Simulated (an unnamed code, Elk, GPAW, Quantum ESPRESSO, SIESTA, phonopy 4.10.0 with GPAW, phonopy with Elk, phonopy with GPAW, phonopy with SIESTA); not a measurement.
**AgI (P4/nmm): modes at Γ in several programs**

Wanted: relaxed cell and Γ modes of AgI (P4/nmm), from more than one program.

Method: DFT LDA, scalar-relativistic, plane waves, GPAW PAW setups (first level), in GPAW 26.7.0.

## (1) Starting point

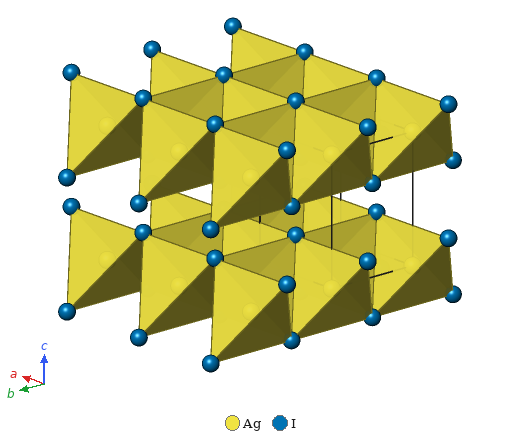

The cell as given, from a free direction (silver yellow, iodine blue). 2×2×1 cells are drawn. Some periodic images of atoms are drawn too.

## (2) A first look

A cheap run with smearing and empty bands tells whether the crystal has a gap, which sets the smearing width and the k meshes later on.

This step: DFT LDA, scalar-relativistic, plane waves, PAW; PAW set soft_1 (unnamed code).

Input file input.yaml:

```yaml
crystal:
  lattice:
    - [4.58, 0.0, 0.0]
    - [0.0, 4.58, 0.0]
    - [0.0, 0.0, 6.0]
  atoms:
    - { symbol: Ag, position: [0.0, 0.0, 0.0] }
    - { symbol: Ag, position: [0.5, 0.5, 0.0] }
    - { symbol: I, position: [0.5, 0.0, 0.3] }
    - { symbol: I, position: [0.0, 0.5, 0.7] }
kpoints:
  mp_grid: { grid: [4, 4, 4] }
hamiltonian:
  xc: lda
  pseudopotentials: { kind: paw, paw: { folder: soft_1 }, xc_functional: pbe }
scf:
  occupations: { method: gaussian, width: 0.1 }
output:
  forces: true
  stress: true
  eigenvalues: true
```

On the command line:

```
> dft run input.yaml --threads 2 --pin off --max-ram 5120MiB --backend cpu --events-out ev --progress --plain --runs-dir out
```

Numbers of over 12 decimals in the logs are rounded to 6 here.

The program printed:

```text
Engine: dft, x86_64-unknown-linux-gnu
Pseudopotentials: kind: paw
Pseudopotential: Ag, paw, valence charge 19, recommended cutoff 420 eV (normal), soft_1/Ag.paw
Pseudopotential: I, paw, valence charge 17, recommended cutoff 420 eV (normal), soft_1/I.paw
Functional definition: SPW92
  exchange = slater_x
  correlation = pw_c
Crystal: 4 atoms, lattice volume = 125.858 Å³
Basis set: ecut = 420 eV, 2469 PW (Γ)
Bands: 44, of which v1, the nominal top of the filled ones, is band 36 counted from 1 (35 counted from 0)
Symmetry: 16 space group operations
Space group: P4/nmm (ITA 129), of the structure as read, at distance tolerance 5.0e-5 Å
k-points: 18 of 64
Non-local potential: Ag, projectors of the file, l = 0: 3, l = 1: 2, l = 2: 2, l = 3: 1
Non-local potential: I, projectors of the file, l = 0: 2, l = 1: 2, l = 2: 2, l = 3: 1
[...]
Σ components = -29628.685780   (vs F -29628.685780, Δ=0.00e0)
--- Forces (eV/Å), atoms counted from 1 ---
  atom   1  Ag     0.00000000     0.00000000    -0.00000000
  atom   2  Ag     0.00000000     0.00000000     0.00000000
  atom   3  I     -0.00000000     0.00000000    -0.67592034
  atom   4  I     -0.00000000     0.00000000     0.67592034
  max |Σ_I F_I| component: 6.51e-19 eV/Å
--- Stress (GPa, compression-positive) ---
       -4.216281       0.000000       0.000000
        0.000000      -4.216281       0.000000
        0.000000       0.000000      -3.535716
  P = ⅓ Tr σ = -3.9894 GPa (-39.894 kbar)
--- Band table (eV; the first three rows and the last of 18) ---
  k-point 0: bands = [... 32 lower, 5.6203, 6.7368, 7.5194, 7.5194, 8.5849, 10.7361, 11.4891, 12.6914, ... 2 higher]
  k-point 1: bands = [... 32 lower, 5.8314, 6.4950, 7.2247, 7.2247, 9.4299, 10.9028, 11.6008, 12.7990, ... 2 higher]
  k-point 2: bands = [... 32 lower, 6.2025, 6.3754, 6.7787, 6.7787, 10.6394, 11.2140, 11.3375, 12.0451, ... 2 higher]
  k-point 17: bands = [... 32 lower, 5.1727, 5.1727, 5.8780, 5.8780, 11.9315, 11.9315, 12.5082, 12.5082, ... 2 higher]
[key lines of the parts left out:]
SCF converged after 8 iterations
Free energy (F): -29628.685780 eV
Fermi energy:    8.055343 eV
```

Elapsed: 0.9 s, on 2 threads of AMD EPYC 9R45 (Zen 5), shared host; peak memory 0.44 GiB; 1.6 s of CPU time.

Worked out from the results:

- pressure: -3.989 GPa
- gap on the k-mesh: 1.065 eV
- volume per atom: 31.46 Å³

A gap of 1.1 eV opens on this mesh, so the crystal is taken as an insulator; the start stands at -4.0 GPa.

## (3) The level's own cell, Quantum ESPRESSO LDA

A level has its own equilibrium cell, which is sought here; levels that aren't relaxed below take the first one's cell. Plane waves with GBRV ultrasoft potentials: the basis doesn't move with the atoms and converges with the cutoff.

This step: DFT LDA, plane waves, GBRV ultrasoft pseudopotentials (Quantum ESPRESSO 7.5).

Input file relax.py:

```python
import os
import numpy as np
from ase.io import read, write
from ase.calculators.espresso import Espresso, EspressoProfile
from ase.constraints import FixSymmetry
from ase.optimize import BFGS
from ase.filters import FrechetCellFilter

def calculator(label):
    return Espresso(profile=EspressoProfile(command='mpirun -n 2 pw.x -nk 2', pseudo_dir=os.path.abspath('pseudo')), directory=label,
                    pseudopotentials={'Ag': 'Ag.upf', 'I': 'I.upf'}, kpts=(6, 6, 4),
                    input_data=dict(ecutwfc=54.0, ecutrho=324.0, occupations='smearing', smearing='gaussian', degauss=0.002, conv_thr=1e-10,
                                    mixing_beta=0.7, electron_maxstep=200, tprnfor=True, tstress=True))

atoms = read('POSCAR')
atoms.set_constraint(FixSymmetry(atoms, symprec=1e-3))
atoms.calc = calculator('relax')
opt = BFGS(FrechetCellFilter(atoms), trajectory='relax.traj')
if not opt.run(fmax=0.002, steps=80):
    raise RuntimeError('relaxation not converged')
print('cell', atoms.cell.cellpar().round(4), 'volume per atom', round(atoms.get_volume() / len(atoms), 4))
```

Input file POSCAR:

```
Ag I 
 1.0000000000000000
     4.5800000000000001    0.0000000000000000    0.0000000000000000
     0.0000000000000000    4.5800000000000001    0.0000000000000000
     0.0000000000000000    0.0000000000000000    6.0000000000000000
 Ag  I  
   2   2
Direct
  0.0000000000000000  0.0000000000000000  0.0000000000000000
  0.5000000000000000  0.5000000000000000  0.0000000000000000
  0.5000000000000000  0.0000000000000000  0.2999999999999999
  0.0000000000000000  0.5000000000000000  0.6999999999999998
```

On the command line:

```
> python relax.py
```

The program printed:

```text

```

Hardware: 2 MPI ranks.

The run was cut off at its time limit.

The time allotted to this level ran out, so this level gives no phonons.

## (4) Atoms to rest in the given cell, GPAW LDA

The cell is kept, and the atoms are brought to rest at this level, so that the force constants belong to its own geometry. Plane waves don't move with the atoms and converge with the cutoff; the PAW setups add fixed atomic parts.

This step: DFT LDA, scalar-relativistic, plane waves, GPAW PAW setups (GPAW 26.7.0).

Input file relax.py:

```python
import os
import numpy as np
from ase.io import read, write
from gpaw import GPAW, PW, FermiDirac
from ase.constraints import FixSymmetry
from ase.optimize import BFGS

def calculator(label):
    return GPAW(mode=PW(500), xc='LDA', kpts={'size': (6, 6, 4), 'gamma': True}, occupations=FermiDirac(0.01),
                convergence={'forces': 1e-4, 'density': 1e-7}, maxiter=200, txt=label + '.txt')

atoms = read('POSCAR')
atoms.set_constraint(FixSymmetry(atoms, symprec=1e-3))
atoms.calc = calculator('relax')
opt = BFGS(atoms, trajectory='relax.traj')
if not opt.run(fmax=0.002, steps=80):
    raise RuntimeError('relaxation not converged')
print('cell', atoms.cell.cellpar().round(4), 'volume per atom', round(atoms.get_volume() / len(atoms), 4))
```

POSCAR is that of step 3.

On the command line:

```
> mpirun -n 2 gpaw python relax.py
```

The program printed:

```text
[clock times left out]
Step          Energy          fmax
BFGS:    0      -12.268334        0.615687
BFGS:    1      -12.278768        0.570550
BFGS:    2      -12.338684        0.046409
BFGS:    3      -12.339045        0.003146
BFGS:    4      -12.339046        0.000016
cell [ 4.58  4.58  6.   90.   90.   90.  ] volume per atom 31.4646
cell [ 4.58  4.58  6.   90.   90.   90.  ] volume per atom 31.4646
```

Relaxation path:

| step | energy less that of the first step (eV) | largest force (eV/Å) |
| --- | --- | --- |
| 1 | 0.0000 | 0.6157 |
| 2 | -0.0104 | 0.5706 |
| 3 | -0.0704 | 0.0464 |
| 4 | -0.0707 | 0.0031 |
| 5 | -0.0707 | 0.0000 |

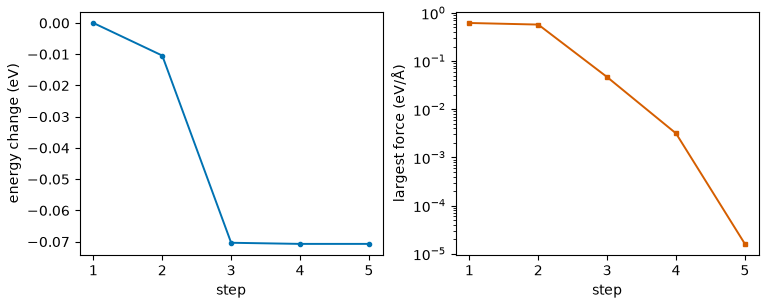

Energy and largest force along the relaxation.

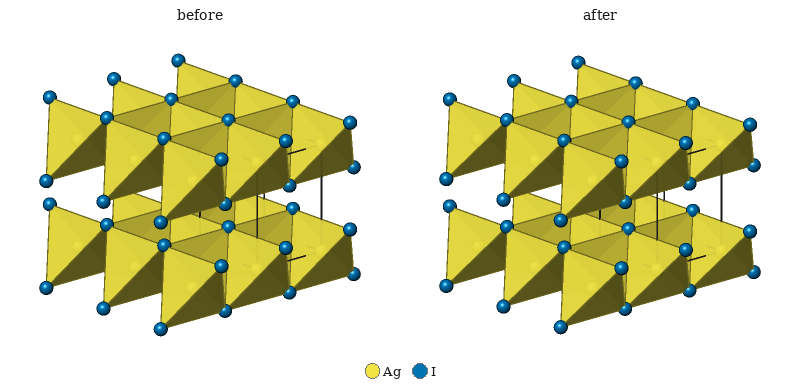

The structure before and after the relaxation, drawn at the same scale.

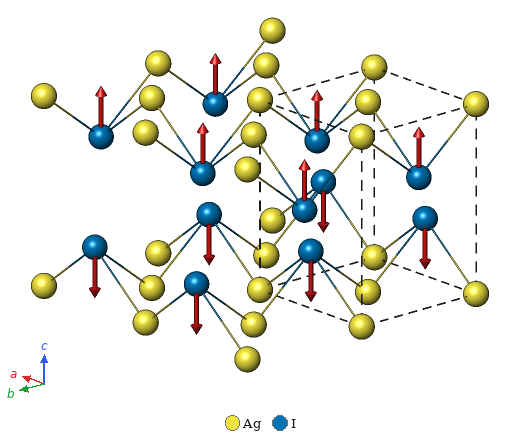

Displacements in the relaxation, exaggerated; the longest in the cell stands for 0.11 Å. 2×2×1 cells are drawn. Some periodic images of atoms are drawn too.

The atoms that moved most (Å):

| atom | dx | dy | dz | length |
| --- | --- | --- | --- | --- |
| I4 | 0.000 | 0.000 | 0.112 | 0.112 |
| I3 | 0.000 | 0.000 | -0.112 | 0.112 |

The relaxed structure:

```xyz
4
Lattice="4.5800 0.0000 0.0000 0.0000 4.5800 0.0000 0.0000 0.0000 6.0000" Properties=species:S:1:pos:R:3 pbc="T T T"
Ag    0.0000    0.0000    0.0000
Ag    2.2900    2.2900    0.0000
I     2.2900    0.0000    1.6879
I     0.0000    2.2900    4.3121
```

The free energy falls by 17.7 meV an atom, and the optimiser's largest gradient ends at 1.6e-5 eV/Å.

## (5) Forces on displaced atoms, GPAW LDA

At the zone centre all cells move alike, so single atoms of the unit cell are moved, by 0.03 Å along the few directions that symmetry leaves unlike.

Input file forces.py:

```python
import os
import numpy as np
from ase.io import read, write
from gpaw import GPAW, PW, FermiDirac
from glob import glob
from ase.parallel import parprint, world

def calculator(label):
    return GPAW(mode=PW(500), xc='LDA', kpts={'size': (6, 6, 4), 'gamma': True}, occupations=FermiDirac(0.01),
                convergence={'forces': 1e-4, 'density': 1e-7}, maxiter=200, txt=label + '.txt')

forces = []
for name in sorted(glob('POSCAR-*')):
    atoms = read(name, format='vasp')
    atoms.calc = calculator(name.replace('POSCAR', 'disp'))
    forces.append(atoms.get_forces())
    parprint(name, 'energy', round(atoms.get_potential_energy(), 6), 'eV  largest force', round(float(abs(forces[-1]).max()), 5), 'eV/A', flush=True)
if world.rank == 0:
    np.save('forces.npy', np.array(forces))
```

Changes to POSCAR since step 4:

```diff
@@ -10,3 +10,3 @@
   0.5000000000000000  0.5000000000000000  0.0000000000000000
-  0.5000000000000000  0.0000000000000000  0.2999999999999999
-  0.0000000000000000  0.5000000000000000  0.6999999999999998
+  0.5000000000000000  0.0000000000000000  0.2813097999999999
+  0.0000000000000000  0.5000000000000000  0.7186901999999998
```

Input file displace.py:

```python
import phonopy
from phonopy.interface.calculator import read_crystal_structure, write_supercells_with_displacements

cell, info = read_crystal_structure('POSCAR', interface_mode='vasp')
ph = phonopy.Phonopy(cell, supercell_matrix=[1, 1, 1], primitive_matrix='P')
ph.generate_displacements(distance=0.03)
write_supercells_with_displacements('vasp', ph.supercell, ph.supercells_with_displacements)
ph.save('phonopy_disp.yaml')
print(len(ph.supercells_with_displacements), 'displaced supercells of', len(ph.supercell), 'atoms')
```

On the command line:

```
> python displace.py
> mpirun -n 2 gpaw python forces.py
```

The program printed:

```text
POSCAR-001 energy -12.338111 eV  largest force 0.05747 eV/A
POSCAR-002 energy -12.338184 eV  largest force 0.05441 eV/A
POSCAR-003 energy -12.337498 eV  largest force 0.09928 eV/A
POSCAR-004 energy -12.337412 eV  largest force 0.10498 eV/A
```

Worked out from the results:

* net force left over, by displaced cell: 0, 0, 0, 0 eV/Å

The largest force components lie between 0.054 and 0.10 eV/Å.

## (6) From forces to phonons, GPAW LDA

Forces over shifts give the constants, symmetry fills in the rest, and the drift of the forces is removed so that the acoustic modes vanish at Γ.

Input file phonons.py:

```python
import numpy as np
import phonopy

ph = phonopy.load('phonopy_disp.yaml', produce_fc=False, is_nac=False)
f = np.load('forces.npy')
ph.forces = f - f.mean(axis=1, keepdims=True)
ph.produce_force_constants()
ph.symmetrize_force_constants()
ph.run_qpoints([[0, 0, 0]])
print('THz', np.round(ph.qpoints.frequencies[0], 3))
ph.set_irreps([0, 0, 0], degeneracy_tolerance=0.05)
ph.show_irreps()
```

On the command line:

```
> python phonons.py
```

The program printed:

```text
THz [-1.104 -1.104 -0.    -0.     0.     2.143  2.358  2.358  3.28   3.28
  3.342  3.371]

-------------------------------
  Irreducible representations
-------------------------------
q-point: [0. 0. 0.]
Point group: 4/mmm
Point group at q-point: 4/mmm

Original rotation matrices:

     1         2         3         4         5         6
 --------  --------  --------  --------  --------  --------
  1  0  0   0 -1  0  -1  0  0   0  1  0   1  0  0   0 -1  0
  0  1  0   1  0  0   0 -1  0  -1  0  0   0 -1  0  -1  0  0
  0  0  1   0  0  1   0  0  1   0  0  1   0  0 -1   0  0 -1

     7         8         9        10        11        12
 --------  --------  --------  --------  --------  --------
 -1  0  0   0  1  0  -1  0  0   0  1  0   1  0  0   0 -1  0
  0  1  0   1  0  0   0 -1  0  -1  0  0   0  1  0   1  0  0
  0  0 -1   0  0 -1   0  0 -1   0  0 -1   0  0 -1   0  0 -1

    13        14        15        16
 --------  --------  --------  --------
 -1  0  0   0  1  0   1  0  0   0 -1  0
  0  1  0   1  0  0   0 -1  0  -1  0  0
  0  0  1   0  0  1   0  0  1   0  0  1

Transformation matrix:

 1.000  0.000  0.000
 0.000  1.000  0.000
 0.000  0.000  1.000

Rotation matrices after transformation matrix:

     E        C4        C2        C4        C2'      C2''
 --------  --------  --------  --------  --------  --------
  1  0  0   0 -1  0  -1  0  0   0  1  0   1  0  0   0 -1  0
  0  1  0   1  0  0   0 -1  0  -1  0  0   0 -1  0  -1  0  0
  0  0  1   0  0  1   0  0  1   0  0  1   0  0 -1   0  0 -1

    C2'      C2''        i        S4        sgh       S4
 --------  --------  --------  --------  --------  --------
 -1  0  0   0  1  0  -1  0  0   0  1  0   1  0  0   0 -1  0
  0  1  0   1  0  0   0 -1  0  -1  0  0   0  1  0   1  0  0
  0  0 -1   0  0 -1   0  0 -1   0  0 -1   0  0 -1   0  0 -1

    sgv       sgd       sgv       sgd
 --------  --------  --------  --------
 -1  0  0   0  1  0   1  0  0   0 -1  0
  0  1  0   1  0  0   0 -1  0  -1  0  0
  0  0  1   0  0  1   0  0  1   0  0  1

Character table:

  1 (  -1.104): Eg
    ( 2,   0.0) ( 0,   0.0) ( 2, 180.0) ( 0,   0.0) ( 0,   0.0) ( 0,   0.0)
    ( 0,   0.0) ( 0,   0.0) ( 2,   0.0) ( 0,   0.0) ( 2, 180.0) ( 0,   0.0)
    ( 0,   0.0) ( 0,   0.0) ( 0,   0.0) ( 0,   0.0)

  3 (  -0.000): Not found. Try adjusting tolerance value in IRREPS.
    ( 3,   0.0) ( 1,   0.0) ( 1, 180.0) ( 1,   0.0) ( 1, 180.0) ( 1, 180.0)
    ( 1, 180.0) ( 1, 180.0) ( 3, 180.0) ( 1, 180.0) ( 1,   0.0) ( 1, 180.0)
    ( 1,   0.0) ( 1,   0.0) ( 1,   0.0) ( 1,   0.0)

  6 (   2.143): B1g
    ( 1,   0.0) ( 1, 180.0) ( 1,   0.0) ( 1, 180.0) ( 1,   0.0) ( 1, 180.0)
    ( 1,   0.0) ( 1, 180.0) ( 1,   0.0) ( 1, 180.0) ( 1,   0.0) ( 1, 180.0)
    ( 1,   0.0) ( 1, 180.0) ( 1,   0.0) ( 1, 180.0)

  7 (   2.358): Eu
    ( 2,   0.0) ( 0,   0.0) ( 2, 180.0) ( 0,   0.0) ( 0,   0.0) ( 0,   0.0)
    ( 0,   0.0) ( 0,   0.0) ( 2, 180.0) ( 0,   0.0) ( 2,   0.0) ( 0,   0.0)
    ( 0,   0.0) ( 0,   0.0) ( 0,   0.0) ( 0,   0.0)

  9 (   3.280): Eg
    ( 2,   0.0) ( 0,   0.0) ( 2, 180.0) ( 0,   0.0) ( 0,   0.0) ( 0,   0.0)
    ( 0,   0.0) ( 0,   0.0) ( 2,   0.0) ( 0,   0.0) ( 2, 180.0) ( 0,   0.0)
    ( 0,   0.0) ( 0,   0.0) ( 0,   0.0) ( 0,   0.0)

 11 (   3.342): Not found. Try adjusting tolerance value in IRREPS.
    ( 2,   0.0) ( 2,   0.0) ( 2,   0.0) ( 2,   0.0) ( 0,   0.0) ( 0,   0.0)
    ( 0,   0.0) ( 0,   0.0) ( 0,   0.0) ( 0,   0.0) ( 0,   0.0) ( 0,   0.0)
    ( 2,   0.0) ( 2,   0.0) ( 2,   0.0) ( 2,   0.0)
```

Numbers from this step:

- highest optical zone-centre mode (no LO-TO term): 112.5 cm⁻¹
- lowest optical zone-centre mode: -36.83 cm⁻¹

No LO-TO term; unit eigenvectors of the mass-weighted matrix. Modes at Γ, with each element's share of the kinetic energy (negative means imaginary):

| mode | frequency (cm⁻¹) | Ag % | I % |
| --- | --- | --- | --- |
| 1 | -36.8 | 62 | 38 |
| 2 | -36.8 | 62 | 38 |
| 3 | 0.0 | 46 | 54 |
| 4 | 0.0 | 46 | 54 |
| 5 | 0.0 | 46 | 54 |
| 6 | 71.5 | 100 | 0 |
| 7 | 78.6 | 54 | 46 |
| 8 | 78.6 | 54 | 46 |
| 9 | 109.4 | 38 | 62 |
| 10 | 109.4 | 38 | 62 |
| 11 | 111.5 | 54 | 46 |
| 12 | 112.5 | 0 | 100 |

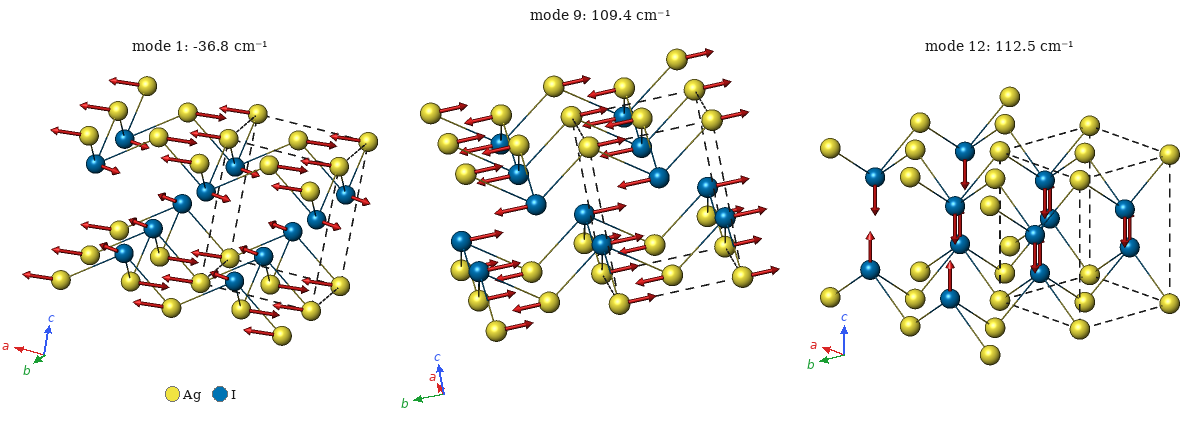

Displacement patterns of modes 1, 9 and 12 at Γ; arrows are exaggerated. 2×2×1 cells are drawn. Some periodic images of atoms are drawn too.

The lowest optical mode at Γ is imaginary, 37i cm⁻¹.

## (7) Relaxing the atoms, SIESTA LDA DZP

The cell is kept, and the atoms are brought to rest at this level, so that the force constants belong to its own geometry. Strictly confined atomic orbitals (DZP) keep the basis small; forces then carry an error of the basis and a ripple from the real-space grid.

This step: DFT LDA, numerical atomic orbitals (DZP), PseudoDojo norm-conserving pseudopotentials converted to PSML (SIESTA 5.4.2).

Input file relax.py:

```python
import os
import numpy as np
from ase.io import read, write
from ase.units import Rydberg
from ase.calculators.siesta import Siesta
from ase.calculators.siesta.parameters import Species
from ase.constraints import FixSymmetry
from ase.optimize import BFGS

def calculator(label):
    return Siesta(label='siesta', directory=label, command='mpirun -n 2 siesta < PREFIX.fdf > PREFIX.out', xc='PW92', basis_set='DZP',
                  energy_shift=0.005 * Rydberg, mesh_cutoff=800 * Rydberg, spin='non-polarized', pseudo_path=os.path.abspath('pseudo'), symlink_pseudos=True,
                  species=[Species(symbol=e, basis_set='DZP', pseudopotential=e + '.psml') for e in ['Ag', 'I']],
                  fdf_arguments={'kgrid.MonkhorstPack': ['6 0 0 0.0', '0 6 0 0.0', '0 0 4 0.0'], 'SCF.DM.Tolerance': 1e-6, 'MaxSCFIterations': 200, 'SCF.MustConverge': True,
                                 'ElectronicTemperature': '0.01 eV', 'SCF.Mixer.Weight': 0.2, 'SCF.Mixer.History': 8, 'Diag.ParallelOverK': True,
                                 'Grid.CellSampling': ['0.5 0.5 0.0', '0.5 0.0 0.5', '0.0 0.5 0.5']})

atoms = read('POSCAR')
atoms.set_constraint(FixSymmetry(atoms, symprec=1e-3))
atoms.calc = calculator('relax')
opt = BFGS(atoms, trajectory='relax.traj')
if not opt.run(fmax=0.002, steps=80):
    raise RuntimeError('relaxation not converged')
print('cell', atoms.cell.cellpar().round(4), 'volume per atom', round(atoms.get_volume() / len(atoms), 4))
```

POSCAR is that of step 5.

On the command line:

```
> python relax.py
```

The program printed:

```text
[clock times left out]
Step          Energy          fmax
BFGS:    0    -9141.572281        0.183260
BFGS:    1    -9141.573196        0.167220
BFGS:    2    -9141.577785        0.002309
BFGS:    3    -9141.577785        0.000005
cell [ 4.58  4.58  6.   90.   90.   90.  ] volume per atom 31.4646
```

Step by step:

| step | energy less that of the first step (eV) | largest force (eV/Å) |
| --- | --- | --- |
| 1 | 0.0000 | 0.1833 |
| 2 | -0.0009 | 0.1672 |
| 3 | -0.0055 | 0.0023 |
| 4 | -0.0055 | 0.0000 |

The atoms that moved most (Å):

| atom | dx | dy | dz | length |
| --- | --- | --- | --- | --- |
| I3 | 0.000 | 0.000 | 0.030 | 0.030 |
| I4 | 0.000 | 0.000 | -0.030 | 0.030 |

Final coordinates:

```cif
data_structure
_symmetry_space_group_name_H-M 'P 1'
_symmetry_Int_Tables_number 1
_cell_length_a 4.5800
_cell_length_b 4.5800
_cell_length_c 6.0000
_cell_angle_alpha 90.000
_cell_angle_beta 90.000
_cell_angle_gamma 90.000
_cell_volume 125.86
loop_
_atom_site_label
_atom_site_type_symbol
_atom_site_fract_x
_atom_site_fract_y
_atom_site_fract_z
_atom_site_occupancy
Ag1 Ag 0.00000 0.00000 0.00000 1
Ag2 Ag 0.50000 0.50000 0.00000 1
I3 I 0.50000 0.00000 0.28636 1
I4 I 0.00000 0.50000 0.71364 1
```

The free energy falls by 1.4 meV an atom, and the optimiser's largest gradient ends at 5.0e-6 eV/Å.

(Part 1 of 2 ends here.)

[Host names and launcher messages were left out of these logs when they were recorded.]

[Logs are printed without paths, hosts, clocks, repeated set-up lines and the standing remarks that a program may print on its own settings, such as how far it seeks lower states.]

[Hosts, paths, dates, database ids (printed as entryN), source tags and the programs' standing remarks are cut or masked in the printed files.]
